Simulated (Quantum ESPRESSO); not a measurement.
# MnS: crystal structure

Rambergite (MnS) (space group P6₃mc, No. 186), with a = 3.951 Å and c = 6.293 Å. The picture shows the structure after relaxing cell and atoms with PBE in Quantum ESPRESSO.

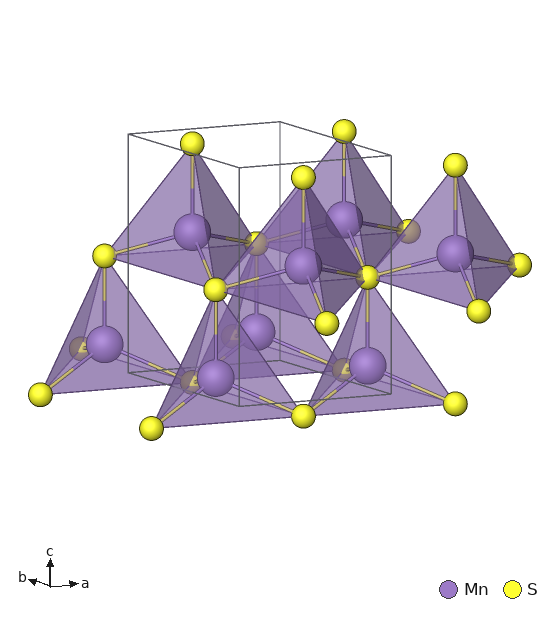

The Mn atoms sit inside the shaded polyhedra. Thin lines mark the conventional cell. Atoms beyond the cell are drawn where they complete the neighbours of those inside.

Each Mn has four S neighbours, 2.33–2.42 Å away, at the corners of a tetrahedron. The MnS₄ tetrahedra share corners with one another. Each S is bound to four Mn. Taken together, the bonds run through the whole crystal in three dimensions.

The conventional cell holds 2 formula units in 85.1 Å³, which makes a density of 3.40 g/cm³.

Measured cost: 8.7 min on 8 MPI ranks of Arm Neoverse V2, shared host (Quantum ESPRESSO's pw.x, cell relaxation, PBE, spin-polarised, MnS, 4 atoms, k-mesh 9×9×4, cutoff 884.4 eV).

[This study's Quantum ESPRESSO runs used version 7.5.]
